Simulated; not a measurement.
# TlClO₃: density of states, PBEsol and LDA

TlClO₃, trigonal, space group R3m (No. 160); a = 6.116 Å and c = 8.726 Å. The same cell was run with PBEsol and LDA. Each set counts from its own valence-band top. Curves are smoothed (Gaussian, σ = 0.1 eV).

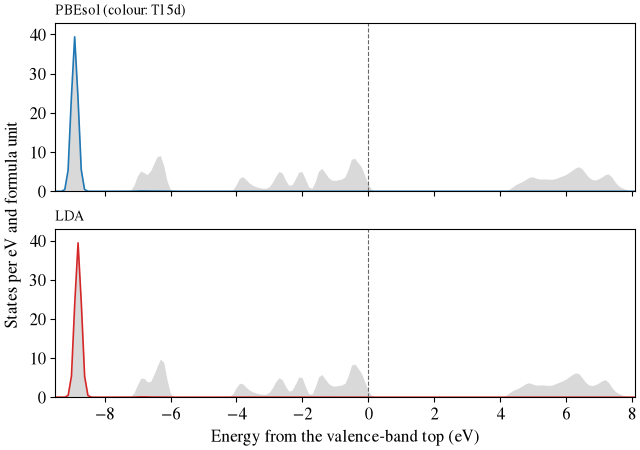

Means are taken over the group of filled bands that holds most of a shell.

| level | gap (eV) | mean energy of filled Tl 5d (eV) |
| --- | --- | --- |
| PBEsol | 4.19 | −8.91 |
| LDA | 4.10 | −8.81 |

The gap is 0.09 eV wider with PBEsol. Counted from the valence-band top, the filled Tl 5d states lie at −8.81 eV on average with LDA and at −8.91 eV with PBEsol.

Spin–orbit coupling is left out. It splits the 6p states of Tl by over 1 eV, which narrows such gaps, often by several tenths of an eV. The Tl 5d level splits in two as well. The structure is taken as given: this run doesn't tell whether it is the form that the compound takes at room conditions.

Unless a measurement is named, the values are calculated.

Run times and hardware (SCF, bands and DOS, TlClO3, 5 atoms, k-mesh 6×6×6, cutoff 420 eV, dense mesh 10×10×10), all on 2 threads of Arm Neoverse N1, shared host:

| level | wall time |
| --- | --- |
| PBEsol | 53 s |
| LDA | 52 s |
